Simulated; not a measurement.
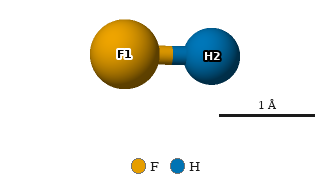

Fig. 1: The structure as given in the input (ball-and-stick view, seen at an oblique angle; atoms are numbered from 1 in the order of the input).

# Geometry relaxation of HF

The run: geometry relaxation of HF. Method and program: RKS PBE0-D4/def2-TZVP.

Figures and captions count atoms from 1; the log counts them from 0 in places.

**The program's output**
```
Functional definition: PBE0
  name "PBE0"
  cite "Adamo & Barone, J. Chem. Phys. 110, 6158 (1999) doi:10.1063/1.478522"
  cite "Perdew, Burke & Ernzerhof, Phys. Rev. Lett. 77, 3865 (1996) doi:10.1103/PhysRevLett.77.3865"
  parent pbe
  parameter a = 0.25
  parameter kappa = 0.804
  parameter beta = 0.06672455060314922
  exchange = (1 - a)*pbe_x(kappa = kappa, mu = beta*pi^2/3) + a*exact_x
  correlation = pbe_c(beta = beta)
200 factors; their error is unknown
mean field evaluation 1: about -2730.4207 eV, gradient 3.2e1 eV
mean field evaluation 2: about -2729.1419 eV, gradient 4.6e1 eV
mean field evaluation 4: about -2731.7876 eV, gradient 1.3e-1 eV
mean field evaluation 8: about -2731.8004 eV, gradient 1.2e-2 eV
mean field -2731.80035514 eV, -100.3918113706 hartree, gradient 6.9e-6 eV, S^2 0.000000; 0 other end points of the search recorded, 0 dependent functions left out
the calculation of the forces begins
reference -2731.80036368 eV, -100.3918116843 hartree; 5, 5 occupied and 32, 32 virtual orbitals, 200 factors
relax step   1: F+E_penalty+E_count = -2731.80187063 eV  Δ(F+E_penalty+E_count) = +0.000e0 eV  max|allowed force component| = 3.114e-1 eV/Å  Δτ_max = 0.0000 Å  (21 SCF iters, accepted)
these checks for a lower state are left out or cut short: starts, cluster_reference, orbital_swaps, neighbouring_geometries, increment
200 factors; their error is unknown
mean field evaluation 16: about -2731.7890 eV, gradient 3.4e-4 eV
mean field -2731.80164341 eV, -100.3918587136 hartree, gradient 2.5e-5 eV, S^2 0.000000; 0 other end points of the search recorded, 0 dependent functions left out
the calculation of the forces begins
reference -2731.80165187 eV, -100.3918590244 hartree; 5, 5 occupied and 32, 32 virtual orbitals, 200 factors
relax step   2: F+E_penalty+E_count = -2731.80315715 eV  Δ(F+E_penalty+E_count) = -1.287e-3 eV  max|allowed force component| = 6.448e-2 eV/Å  Δτ_max = 0.0027 Å  (25 SCF iters, accepted)
these checks for a lower state are left out or cut short: starts, cluster_reference, orbital_swaps, neighbouring_geometries, increment
200 factors; their error is unknown
mean field -2731.80169996 eV, -100.3918607918 hartree, gradient 2.5e-5 eV, S^2 0.000000; 0 other end points of the search recorded, 0 dependent functions left out
the calculation of the forces begins
reference -2731.80170840 eV, -100.3918611018 hartree; 5, 5 occupied and 32, 32 virtual orbitals, 200 factors
relax step   3: F+E_penalty+E_count = -2731.80321324 eV  Δ(F+E_penalty+E_count) = -5.610e-5 eV  max|allowed force component| = 1.128e-3 eV/Å  Δτ_max = 0.0007 Å  (25 SCF iters, accepted)
200 factors; their error is unknown
mean field evaluation 32: about -2731.7890 eV, gradient 2.0e-5 eV
```

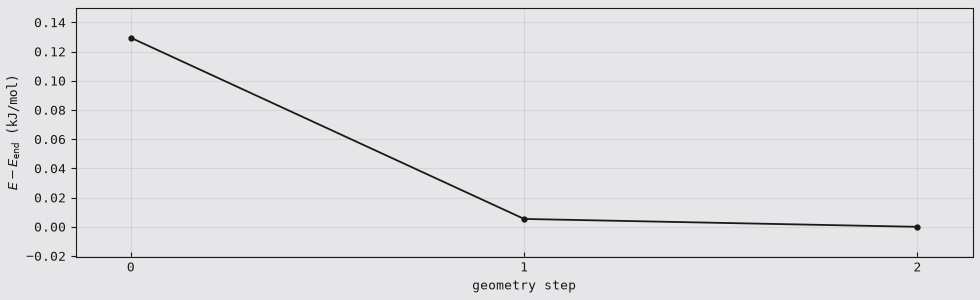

Fig. 2: Progress of the relaxation, step by step (the first geometry is step 0 here and step 1 in the log). After 2 geometry steps the energy has fallen by 0.13 kJ/mol. The largest force component goes from 0.31 to 0.0011 eV/Å. No atom moves by more than 0.005 Å after the best rigid fit. Among the contacts that change: F1–H2 0.927 → 0.920 Å. (Atoms are counted from 1 in the order of the input.)

```
mean field -2731.80169996 eV, -100.3918607918 hartree, gradient 2.5e-5 eV, S^2 0.000000; 1 other end points of the search recorded, 0 dependent functions left out
the calculation of the forces begins
reference -2731.80170840 eV, -100.3918611018 hartree; 5, 5 occupied and 32, 32 virtual orbitals, 200 factors
Total energy: -2731.80322168 eV, -100.3919167141 hartree
Atom 0 at     1.108955     2.421118    -0.358145 Å, force    -0.000406     0.001128    -0.000796 eV/Å
Atom 1 at     1.368579     1.699996     0.150808 Å, force     0.000406    -0.001128     0.000796 eV/Å
Dipole moment:     0.113106    -0.314161     0.221728 e Å
```

**Trajectory as extended XYZ (Å, eV, eV/Å), 3 frames, from step=1 to step=3**
```
2
Properties=species:S:1:pos:R:3:forces:R:3 step=1 energy=-2731.80187
F     1.1080    2.4238   -0.3600    0.1121  -0.3114   0.2198
H     1.3695    1.6974    0.1527   -0.1121   0.3114  -0.2198
2
Properties=species:S:1:pos:R:3:forces:R:3 step=2 energy=-2731.80316
F     1.1088    2.4217   -0.3585    0.0232  -0.0645   0.0455
H     1.3688    1.6995    0.1512   -0.0232   0.0645  -0.0455
2
Properties=species:S:1:pos:R:3:forces:R:3 step=3 energy=-2731.80321
F     1.1090    2.4211   -0.3581   -0.0004   0.0011  -0.0008
H     1.3686    1.7000    0.1508    0.0004  -0.0011   0.0008
```

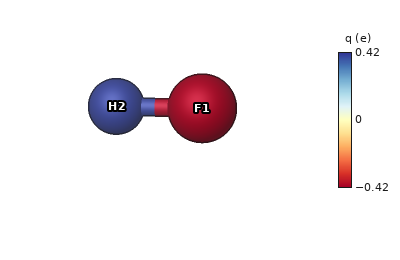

Fig. 3: Mulliken charges, as the colour of each atom (ball-and-stick view, seen at a tilt; atoms are numbered from 1 in the order of the input; Mulliken charges depend strongly on the basis). By element: F −0.40 and H +0.40 e.

The run was set up as follows.

**Input file**
```yaml
crystal:
  periodic: [false, false, false]
  atoms:
    - {symbol: F, position_ang: [1.108006, 2.423755, -0.360006]}
    - {symbol: H, position_ang: [1.369528, 1.697359, 0.152669]}
basis:
  gaussian: {orbitals: def2-TZVP}
hamiltonian: {xc: pbe0, dispersion: d4}
relax: {f_tol: 0.005, max_steps: 200}
```

Command:
```bash
dft run in.yaml --threads 4 --pin off --events-out ev --progress --plain --max-ram 9574MiB
```

**Summary**

```tsv
quantity	value
outcome	converged
total energy	−2731.8032 eV
mean-field energy	−2731.8017 eV
dispersion energy	−0.0015 eV
SCF solution under orbital rotations	stable
largest force (length of the vector) at the end	0.001 eV/Å
dipole moment	1.93 D
hardware	4 threads of Oxide Virtual Turin-like, 27 GiB of memory available, shared host
peak memory	0.44 GiB
```

The PBE0-D4/def2-TZVP relaxation behind this (2 atoms in its input) took 0.5 s of wall time on 4 threads of virtual AMD Turin. The machine was shared, and the program was a development build.
